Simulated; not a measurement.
# Formation energy of Ca_i in CaO

A Ca interstitial, placed in a void with 8 neighbours (Ca_i) in CaO (Fm3̄m), in a supercell of 54 atoms, by HSE06. Zero on the horizontal axis is the valence edge.

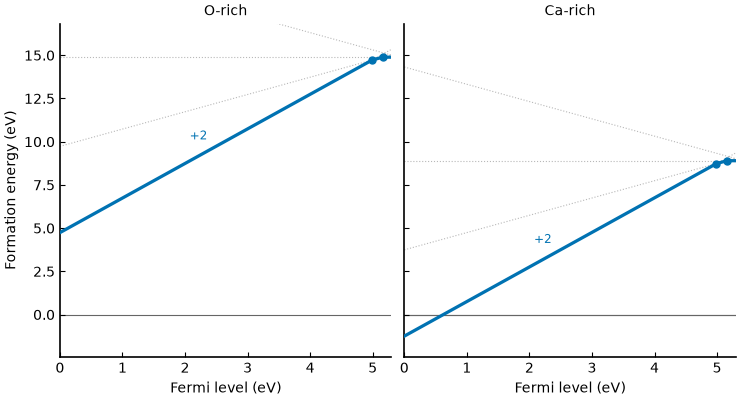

From the valence edge to the conduction edge the lowest charge state goes +2 → +1 → 0. The transition levels are ε(+2/+1) = 4.99 eV and ε(+1/0) = 5.16 eV, counted from the valence edge. ε(+1/0) lies so close to a band edge that a cell of 54 atoms can't tell it from a shallow level. ε(0/−1) lies less than 0.2 eV outside the gap, too little to rule it out inside. The range of +1 is narrower than the shift that the finite-size corrections give these levels, so it is uncertain. Going from O-rich to Ca-rich conditions lowers all formation energies by 5.99 eV and leaves the transition levels where they are. Dotted lines continue the other charge states. Under Ca-rich conditions the energy falls below zero for some positions of the Fermi level, where the crystal would take up the defect by itself. Each limit is set by that element alone; where another compound of these elements is stable, the true range is narrower. Charge states from +2 to −1 were run. Only this site was run; in some charge states another one may be lower. The corrections for finite cell size reach 1.42 eV. The gap is 5.30 eV in HSE06.

Unless a measurement is named, the values are calculated.

Measured cost of this study's runs, whether or not they are used above, all on 8 threads of Arm Neoverse V1, shared host:

| run | level | formula | atoms | charge | k-mesh | cutoff | wall time |
| --- | --- | --- | --- | --- | --- | --- | --- |
| relaxation of atoms | HSE06, spin-polarised | Ca28O27 | 55 | -1 | 1×1×1 | 420 eV | 13 min |
| relaxation of atoms | HSE06 | Ca28O27 | 55 | 0 | 1×1×1 | 420 eV | 6.8 min |
| relaxation of atoms | HSE06, spin-polarised | Ca28O27 | 55 | +1 | 1×1×1 | 420 eV | 7.5 min |
| relaxation of atoms | HSE06 | Ca28O27 | 55 | +2 | 1×1×1 | 420 eV | 2.1 min |
| SCF and fields at the nuclei, from a saved state | HSE06, spin-polarised | Ca28O27 | 55 | -1 | 1×1×1 | 420 eV | 6.6 min |
| SCF, from a saved state | HSE06 | Ca28O27 | 55 | 0 | 1×1×1 | 420 eV | 2.9 min |
| SCF and fields at the nuclei, from a saved state | HSE06, spin-polarised | Ca28O27 | 55 | +1 | 1×1×1 | 420 eV | 6.1 min |
| SCF, from a saved state | HSE06 | Ca28O27 | 55 | +2 | 1×1×1 | 420 eV | 2.4 min |
| SCF and bands | HSE06 | CaO | 2 | 0 | 3×3×3 | 420 eV | 3.2 min |
| place-levels (post-processing) | HSE06 | Ca28O27 | 55 | 0 | – | – | 0.26 s |

Each time is that of one step. Some steps read the files of earlier runs, which need not all be listed here.
